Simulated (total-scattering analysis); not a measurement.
# Heating rock-salt MnO: energy and volume

512 atoms of rock-salt MnO were heated step by step at zero pressure. The method: classical molecular dynamics, Morse and Coulomb pair potential with partial charges (Pedone, Malavasi, Menziani, Cormack and Segre, J. Phys. Chem. B 110, 11780 (2006)). Each point is an average over 5.2 ps; the energy holds the mean potential energy and 3/2 kT of motion.

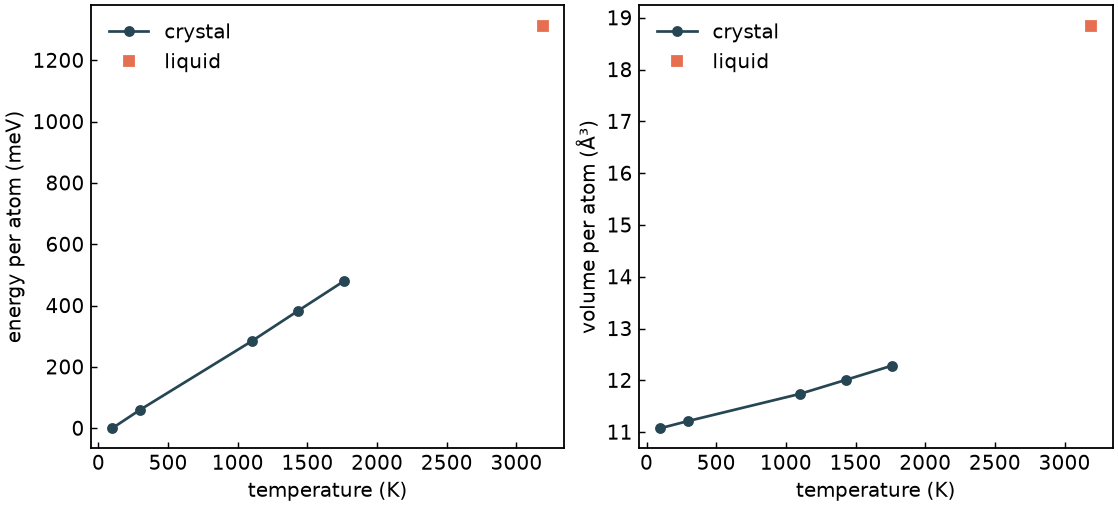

In the crystal the energy rises in a nearly straight line. Up to 1100 K its slope is 3.28 k per atom (k is Boltzmann's constant). Classical mechanics gives 3 k for atoms on harmonic springs, half in motion and half in the springs: the rule of Dulong and Petit. The small difference comes from forces that aren't quite harmonic. Quantum effects, which this run leaves out, would lower it at low temperature. The volume per atom grows with it. A straight line up to 1100 K means a linear expansion coefficient of 19 × 10⁻⁶ per K (a third of the relative slope of the volume). That is this potential's value, not a measured one. The crystal still holds at 1760 K, and the run at 3190 K is liquid. The melting point can't be read off from that: a small perfect crystal without a surface overheats, so it may even lie below 1760 K.

| T (K) | state | energy from the first point (meV/atom) | volume (Å³/atom) |
| --- | --- | --- | --- |
| 100 | crystal | 0.0 | 11.075 |
| 300 | crystal | 60.3 | 11.215 |
| 1100 | crystal | 283.8 | 11.737 |
| 1430 | crystal | 382.0 | 12.008 |
| 1760 | crystal | 479.2 | 12.282 |
| 3190 | liquid | 1313.2 | 18.850 |

Unless a measurement is named, the values are calculated.

Measured cost: 86 s on 1 thread of AMD EPYC 9R45 (Zen 5), shared host (LAMMPS, dynamics of 58029 steps in all, MnO, 512 atoms).
